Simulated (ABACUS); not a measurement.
## GaP: band-structure run

The run: band-structure run of GaP (2 atoms in the cell). Method and program: Kohn-Sham DFT of a periodic cell, PBE, PseudoDojo NC SR 0.5 PBE standard, no spin polarisation (ABACUS 3.10.1).

The structure derives from an entry of the Crystallography Open Database. It belongs to a series of runs on one base structure; here: bands on the converged density.

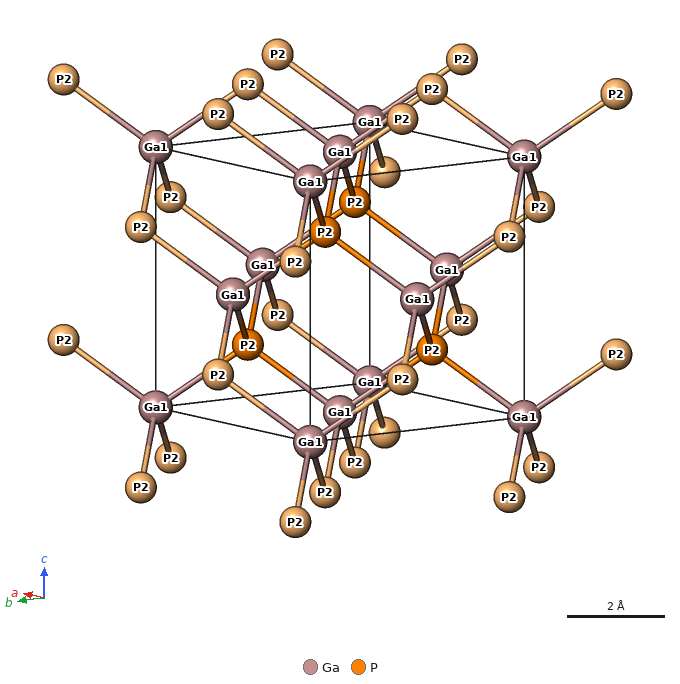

**Figure 1.** The structure as given in the input (ball-and-stick view of the cell 4 times as large as that of the calculation, set on its symmetry axes, seen at an oblique angle; neighbours outside the cell are drawn fainter; atoms are numbered from 1 in the order of the input). Near neighbours in the crystal (not all of them lie inside the picture): Ga has 4 P at 2.36 Å; P has 4 Ga at 2.36 Å.

Input file:
```
INPUT_PARAMETERS
suffix              GaP
calculation         nscf
basis_type          lcao
pseudo_dir          ./
orbital_dir         ./
symmetry            -1
dft_functional      pbe
ecutwfc             100.0
pseudo_rcut         10
nspin               1
nbands              19
ks_solver           genelpa
smearing_method     fd
smearing_sigma      0.00367493
scf_thr             1e-07
scf_nmax            100
mixing_type         broyden
mixing_beta         0.7
init_chg            file
out_band            1
```

File STRU:
```
ATOMIC_SPECIES
Ga 69.7230 Ga.upf
P 30.9738 P.upf

NUMERICAL_ORBITAL
Ga_confined-atom_8au_3s3p3d1f.orb
P_confined-atom_7au_3s3p2d1f.orb

LATTICE_CONSTANT
1.8897261246

LATTICE_VECTORS
0.0000000000 2.7252500000 2.7252500000
2.7252500000 0.0000000000 2.7252500000
2.7252500000 2.7252500000 0.0000000000

ATOMIC_POSITIONS
Direct

Ga
0.0
1
0.0000000000 0.0000000000 0.0000000000 1 1 1

P
0.0
1
0.7500000000 0.7500000000 0.7500000000 1 1 1
```

File KPT:
```
K_POINTS
12
Line
0.00000000 0.00000000 0.00000000 10 // G
0.50000000 0.00000000 0.50000000 10 // X
0.50000000 0.25000000 0.75000000 10 // W
0.37500000 0.37500000 0.75000000 10 // K
0.00000000 0.00000000 0.00000000 10 // G
0.50000000 0.50000000 0.50000000 10 // L
0.62500000 0.25000000 0.62500000 10 // U
0.50000000 0.25000000 0.75000000 10 // W
0.50000000 0.50000000 0.50000000 10 // L
0.37500000 0.37500000 0.75000000 1 // K
0.62500000 0.25000000 0.62500000 10 // U
0.50000000 0.00000000 0.50000000 1 // X
```

Run on 4 threads of Intel Xeon (Sapphire Rapids), 16 GiB of memory available, shared host.

Launch command:
```bash
OMP_NUM_THREADS=1 mpirun -np 4 abacus > log
```

Output:
```
ABACUS v3.10.1

               Atomic-orbital Based Ab-initio Computation at UStc

 ------------------------------------------------------------------------------------

 READING GENERAL INFORMATION
                           global_out_dir = OUT.GaP/
                           global_in_card = INPUT
                               pseudo_dir = ./
                              orbital_dir = ./
                                    DSIZE = 4
                                    GSIZE = 1

 READING UNITCELL INFORMATION
                                    ntype = 2
                  lattice constant (Bohr) = 1.88973
              lattice constant (Angstrom) = 1

 READING ATOM TYPE 1
                               atom label = Ga
                      L=0, number of zeta = 3
                      L=1, number of zeta = 3
                      L=2, number of zeta = 3
                      L=3, number of zeta = 1
             number of atom for this type = 1

 READING ATOM TYPE 2
                               atom label = P
                      L=0, number of zeta = 3
                      L=1, number of zeta = 3
                      L=2, number of zeta = 2
                      L=3, number of zeta = 1
             number of atom for this type = 1

                        TOTAL ATOM NUMBER = 2
DIRECT COORDINATES
    atom                   x                   y                   z     mag                  vx                  vy                  vz
taud_Ga1            0.0000000000        0.0000000000        0.0000000000  0.0000        0.0000000000        0.0000000000        0.0000000000
taud_P1            0.7500000000        0.7500000000        0.7500000000  0.0000        0.0000000000        0.0000000000        0.0000000000

                          Volume (Bohr^3) = 273.178
                             Volume (A^3) = 40.4807

 Lattice vectors: (Cartesian coordinate: in unit of a_0)
                   +0            +2.72525            +2.72525
             +2.72525                  +0            +2.72525
             +2.72525            +2.72525                  +0
 Reciprocal vectors: (Cartesian coordinate: in unit of 2 pi/a_0)
            -0.183469           +0.183469           +0.183469
            +0.183469           -0.183469           +0.183469
            +0.183469           +0.183469           -0.183469
 The esolver type has been set to : ksdft_lcao

                PAO radial cut off (Bohr) = 10

 Read in pseudopotential file is Ga.upf
                     pseudopotential type = NC
          exchange-correlation functional = PBE
                 nonlocal core correction = 1
                        valence electrons = 13
                                     lmax = 2
                           number of zeta = 3
                     number of projectors = 6
                           L of projector = 0
                           L of projector = 0
                           L of projector = 1
                           L of projector = 1
                           L of projector = 2
                           L of projector = 2
                PAO radial cut off (Bohr) = 10

 Read in pseudopotential file is P.upf
                     pseudopotential type = NC
          exchange-correlation functional = PBE
                 nonlocal core correction = 1
                        valence electrons = 5
                                     lmax = 2
                           number of zeta = 2
                     number of projectors = 6
                           L of projector = 0
                           L of projector = 0
                           L of projector = 1
                           L of projector = 1
                           L of projector = 2
                           L of projector = 2
     initial pseudo atomic orbital number = 13

 SETUP THE ELECTRONS NUMBER
            electron number of element Ga = 13
      total electron number of element Ga = 13
             electron number of element P = 5
       total electron number of element P = 5
            AUTOSET number of electrons:  = 18
                           occupied bands = 9
                                   NLOCAL = 63
                                   NBANDS = 19
                                   NBANDS = 19
                                   NLOCAL = 63

%%%%%%%%%%%%%%%%%%%%%%%%%%%%%%%%%%%%%%%%%%%%%%%%%%%%%%%%%%%%%%%%%%%%%%%%%%%%%%%%%%%%%%%%%%%%%%%%%%%%%%%%%%
 Warning: the number of valence electrons in pseudopotential > 3 for Ga: [Ar] 3d10 4s2 4p1
 Pseudopotentials with additional electrons can yield (more) accurate outcomes, but may be less efficient.
 If you're confident that your chosen pseudopotential is appropriate, you can safely ignore this warning.
%%%%%%%%%%%%%%%%%%%%%%%%%%%%%%%%%%%%%%%%%%%%%%%%%%%%%%%%%%%%%%%%%%%%%%%%%%%%%%%%%%%%%%%%%%%%%%%%%%%%%%%%%%

 SETUP THE PLANE WAVE BASIS
 energy cutoff for charge/potential (unit:Ry) = 400
            fft grid for charge/potential = [ 48, 48, 48 ]
                        fft grid division = [ 4, 4, 4 ]
        big fft grid for charge/potential = [ 12, 12, 12 ]
                                     nbxx = 432
                                     nrxx = 27648

 SETUP PLANE WAVES FOR CHARGE/POTENTIAL
                    number of plane waves = 36685
                         number of sticks = 1459

 PARALLEL PW FOR CHARGE/POTENTIAL
     PROC   COLUMNS(POT)             PW
        1            365           9172
        2            365           9172
        3            364           9170
        4            365           9171
 --------------- sum -------------------
        4           1459          36685
                            number of |g| = 358
                                  max |g| = 36.0846
                                  min |g| = 0

----------- Double Check Mixing Parameters Begin ------------
mixing_type: broyden
mixing_beta: 0.7
mixing_gg0: 1
mixing_gg0_min: 0.1
mixing_ndim: 8
----------- Double Check Mixing Parameters End ------------

 SETUP K-POINTS
                                    nspin = 1
                                   nkstot = 102
K-POINTS DIRECT COORDINATES
 KPOINTS    DIRECT_X    DIRECT_Y    DIRECT_Z  WEIGHT
       1  0.00000000  0.00000000  0.00000000  1.0000
       2  0.05000000  0.00000000  0.05000000  1.0000
       3  0.10000000  0.00000000  0.10000000  1.0000
       4  0.15000000  0.00000000  0.15000000  1.0000
       5  0.20000000  0.00000000  0.20000000  1.0000
       6  0.25000000  0.00000000  0.25000000  1.0000
       7  0.30000000  0.00000000  0.30000000  1.0000
       8  0.35000000  0.00000000  0.35000000  1.0000
       9  0.40000000  0.00000000  0.40000000  1.0000
      10  0.45000000  0.00000000  0.45000000  1.0000
      11  0.50000000  0.00000000  0.50000000  1.0000
      12  0.50000000  0.02500000  0.52500000  1.0000
      13  0.50000000  0.05000000  0.55000000  1.0000
      14  0.50000000  0.07500000  0.57500000  1.0000
      15  0.50000000  0.10000000  0.60000000  1.0000
      16  0.50000000  0.12500000  0.62500000  1.0000
      17  0.50000000  0.15000000  0.65000000  1.0000
      18  0.50000000  0.17500000  0.67500000  1.0000
      19  0.50000000  0.20000000  0.70000000  1.0000
      20  0.50000000  0.22500000  0.72500000  1.0000
      21  0.50000000  0.25000000  0.75000000  1.0000
      22  0.48750000  0.26250000  0.75000000  1.0000
      23  0.47500000  0.27500000  0.75000000  1.0000
      24  0.46250000  0.28750000  0.75000000  1.0000
      25  0.45000000  0.30000000  0.75000000  1.0000
      26  0.43750000  0.31250000  0.75000000  1.0000
      27  0.42500000  0.32500000  0.75000000  1.0000
      28  0.41250000  0.33750000  0.75000000  1.0000
      29  0.40000000  0.35000000  0.75000000  1.0000
      30  0.38750000  0.36250000  0.75000000  1.0000
[... 72 further k points ...]

           k-point number in this process = 102
       minimum distributed K point number = 102

[... K-POINTS CARTESIAN COORDINATES: 102 rows ...]

[... K-POINTS DIRECT COORDINATES: 102 rows ...]

 SETUP PLANE WAVES FOR WAVE FUNCTIONS
     energy cutoff for wavefunc (unit:Ry) = 100
              fft grid for wave functions = [ 48, 48, 48 ]
                    number of plane waves = 5601
                         number of sticks = 421

 PARALLEL PW FOR WAVE FUNCTIONS
     PROC   COLUMNS(POT)             PW
        1            105           1400
        2            106           1402
        3            105           1399
        4            105           1400
 --------------- sum -------------------
        4            421           5601

 SET NONLOCAL PSEUDOPOTENTIAL PROJECTORS
 SET NONLOCAL PSEUDOPOTENTIAL PROJECTORS
 max number of nonlocal projetors among all species is 6

 -------------------------------------------
 NONSELF-CONSISTENT
 -------------------------------------------

 SETUP SEARCHING RADIUS FOR PROGRAM TO SEARCH ADJACENT ATOMS
                  longest orb rcut (Bohr) = 8
   longest nonlocal projector rcut (Bohr) = 1.94
                     search radius (Bohr) = 19.9
              searching radius is (Bohr)) = 19.9
         searching radius unit is (Bohr)) = 1.89
                         PeriodicBoundary = 1
                        Radius(unit:lat0) = 10.5
                                   glayer = [ 5, 5, 5 ]
                             glayer_minus = [ 4, 4, 4 ]

Find the coordinate range of the input atom(unit:lat0).
                                  min_tau = [ -21.8, -21.8, -21.8 ]
                                  max_tau = [ 25.9, 25.9, 25.9 ]
                                BoxNumber = [ 9, 9, 9 ]

 SETUP EXTENDED REAL SPACE GRID FOR GRID INTEGRATION
                          real space grid = [ 48, 48, 48 ]
                 big cell numbers in grid = [ 12, 12, 12 ]
             meshcell numbers in big cell = [ 4, 4, 4 ]
                        extended fft grid = [ 17, 17, 17 ]
                dimension of extened grid = [ 47, 47, 47 ]
                            UnitCellTotal = 125
              Atom number in sub-FFT-grid = 2
    Local orbitals number in sub-FFT-grid = 63
                                ParaV.nnr = 75286
                                 init_chg = file
 try to read charge from file
 Read in the charge density: OUT.GaP//GaP-CHARGE-DENSITY.restart

 LCAO ALGORITHM --------------- ION=   1  ELEC=   1--------------------------------
[... levels at 102 k points of this process ...]

 Density error is 0.00000000000
----------------------------------------------------------
     Energy           Rydberg                 eV
----------------------------------------------------------
 E_KohnSham     -166.8697025363      -2270.3787780581
 E_KS(sigma->0) -166.8697025355      -2270.3787780477
 E_Harris       -166.8697025363      -2270.3787780581
 E_band         -3.6343081257        -49.4472987970
 E_one_elec     -76.5953688175       -1042.1334563302
 E_Hartree      52.2272083318        710.5876239456
 E_xc           -46.0239181609       -626.1875312737
 E_Ewald        -96.4776238881       -1312.6454143790
 E_entropy(-TS) -0.0000000015        -0.0000000207
 E_descf        0.0000000000         0.0000000000
 E_exx          0.0000000000         0.0000000000
 E_Fermi        0.6204361279         8.4414665847
----------------------------------------------------------

 charge density convergence is achieved
 final etot is -2270.3787781 eV
 EFERMI = 8.4414665847 eV

 STATE ENERGY(eV) AND OCCUPATIONS    NSPIN == 1
 1/102 kpoint (Cartesian) = 0.0000 0.0000 0.0000 (1160 pws)
       1       -6.96756      0.0196078
       2       -6.96756      0.0196078
       3       -6.96756      0.0196078
       4       -6.86926      0.0196078
       5       -6.86926      0.0196078
       6       -4.83728      0.0196078
       7        7.62098      0.0196078
       8        7.62098      0.0196078
       9        7.62098      0.0196078
      10        9.52883    7.04275e-12
      11        11.5110    4.27644e-29
      12        11.5110    4.27644e-29
      13        11.5110    4.27644e-29
      14        16.5430    8.37522e-73
      15        17.3686    5.65321e-80
      16        17.3686    5.65321e-80
      17        20.1290        0.00000
      18        20.1290        0.00000
      19        20.1290        0.00000

 2/102 kpoint (Cartesian) = 0.0000 0.018347 0.0000 (1152 pws)
       1       -6.97138      0.0196078
       2       -6.96605      0.0196078
       3       -6.96605      0.0196078
       4       -6.86987      0.0196078
       5       -6.86872      0.0196078
       6       -4.81827      0.0196078
       7        7.23659      0.0196078
       8        7.49430      0.0196078
       9        7.49430      0.0196078
      10        9.85238    1.08988e-14
      11        11.3920    4.61494e-28
      12        11.6853    1.30852e-30
      13        11.6853    1.30852e-30
      14        16.7190    2.48039e-74
      15        16.9647    1.82089e-76
      16        17.4089    2.52642e-80
      17        20.2196        0.00000
      18        20.2196        0.00000
      19        20.4161        0.00000

 3/102 kpoint (Cartesian) = 0.0000 0.036694 0.0000 (1154 pws)
       1       -6.98224      0.0196078
       2       -6.96164      0.0196078
       3       -6.96164      0.0196078
       4       -6.87179      0.0196078
       5       -6.86718      0.0196078
       6       -4.70059      0.0196078
       7        6.48161      0.0196078
       8        7.17320      0.0196078
       9        7.17320      0.0196078
      10        10.4585    5.92152e-20
      11        11.1420    6.84633e-26
      12        12.1489    1.22958e-34
      13        12.1489    1.22958e-34
      14        16.1391    2.70321e-69
      15        17.3248    1.35726e-79
      16        17.5282    2.32439e-81
      17        20.4909        0.00000
      18        20.4909        0.00000
      19        20.9456        0.00000

 4/102 kpoint (Cartesian) = 0.0000 0.055041 0.0000 (1161 pws)
       1       -6.99794      0.0196078
       2       -6.95472      0.0196078
       3       -6.95472      0.0196078
       4       -6.87513      0.0196078
       5       -6.86478      0.0196078
       6       -4.49248      0.0196078
       7        5.64347      0.0196078
       8        6.76210      0.0196078
       9        6.76210      0.0196078
      10        10.5125    2.01395e-20
      11        11.3144    2.18072e-27
      12        12.7964    2.92644e-40
      13        12.7964    2.92644e-40
      14        15.4057    6.33710e-63
      15        17.7228    4.74008e-83
      16        18.2046    3.09533e-87
      17        20.9404        0.00000
      18        20.9404        0.00000
      19        21.4791        0.00000

 5/102 kpoint (Cartesian) = 0.0000 0.073388 0.0000 (1151 pws)
       1       -7.01595      0.0196078
       2       -6.94590      0.0196078
       3       -6.94590      0.0196078
       4       -6.87973      0.0196078
       5       -6.86177      0.0196078
       6       -4.20436      0.0196078
       7        4.78870      0.0196078
       8        6.33591      0.0196078
       9        6.33591      0.0196078
      10        10.1540    2.61290e-17
      11        11.5617    1.55124e-29
      12        13.5517    8.03843e-47
      13        13.5517    8.03843e-47
      14        15.1124    2.23742e-60
      15        17.9880    2.35773e-85
      16        19.2538        0.00000
      17        21.5598        0.00000
      18        21.5598        0.00000
      19        22.0524        0.00000

 6/102 kpoint (Cartesian) = 0.0000 0.091735 0.0000 (1153 pws)
       1       -7.03410      0.0196078
       2       -6.93599      0.0196078
       3       -6.93599      0.0196078
       4       -6.88521      0.0196078
       5       -6.85844      0.0196078
       6       -3.84440      0.0196078
       7        3.93907      0.0196078
       8        5.93692      0.0196078
       9        5.93692      0.0196078
      10        9.80545    2.78605e-14
      11        11.3589    8.95666e-28
      12        14.3725    5.97344e-54
      13        14.3725    5.97344e-54
      14        15.4365    3.42312e-63
      15        18.3173    3.25135e-88
      16        20.3834        0.00000
      17        22.3196        0.00000
      18        22.3196        0.00000
      19        22.7369        0.00000

[... levels at 96 further k points ...]

 --------------------------------------------
 !FINAL_ETOT_IS -2270.378778058066 eV
 --------------------------------------------

 Output bands in file: OUT.GaP/BANDS_1.dat
```

Standard output:
```
ABACUS v3.10.1

               Atomic-orbital Based Ab-initio Computation at UStc

%%%%%%%%%%%%%%%%%%%%%%%%%%%%%%%%%%%%%%%%%%%%%%%%%%%%%%%%%%%%%%%%%%%%%%%%%%%%%%%%%%%%%%%%%%%%%%%%%%%%%%%%%
 Warning: the number of valence electrons in pseudopotential > 3 for Ga: [Ar] 3d10 4s2 4p1
 Pseudopotentials with additional electrons can yield (more) accurate outcomes, but may be less efficient.
 If you're confident that your chosen pseudopotential is appropriate, you can safely ignore this warning.
%%%%%%%%%%%%%%%%%%%%%%%%%%%%%%%%%%%%%%%%%%%%%%%%%%%%%%%%%%%%%%%%%%%%%%%%%%%%%%%%%%%%%%%%%%%%%%%%%%%%%%%%%

 UNIFORM GRID DIM        : 48 * 48 * 48
 UNIFORM GRID DIM(BIG)   : 12 * 12 * 12
 ---------------------------------------------------------
 ---------------------------------------------------------
 SPIN    KPOINTS         PROCESSORS  THREADS     NBASE
 1       102             4           4           63
 ---------------------------------------------------------
 Use Systematically Improvable Atomic bases
 ---------------------------------------------------------
 ELEMENT ORBITALS        NBASE       NATOM       XC
 Ga      3s3p3d1f-8au    34          1
 P       3s3p2d1f-7au    29          1
 ---------------------------------------------------------
 Initial plane wave basis and FFT box
 ---------------------------------------------------------
 -------------------------------------------
 NONSELF-CONSISTENT :
 -------------------------------------------
 START CHARGE      : file
 ITER       ETOT/eV          EDIFF/eV         DRHO     TIME/s
 GE1     -2.27037878e+03   0.00000000e+00   0.0000e+00   0.81
```

Summary:

| quantity | value |
| --- | --- |
| outcome | converged |
| space group (tolerance 0.01 Å) | F-43m (216) |
| electrons treated | 18 |
| Fermi energy of the self-consistent step | 8.399 eV |
| gap on the band path | 1.61 eV |
| wall time | 1.4 s (CPU time 5.2 s) |
| peak memory | 0.48 GiB |

Notes:

Points of doubt noted for this run: home made orbitals.
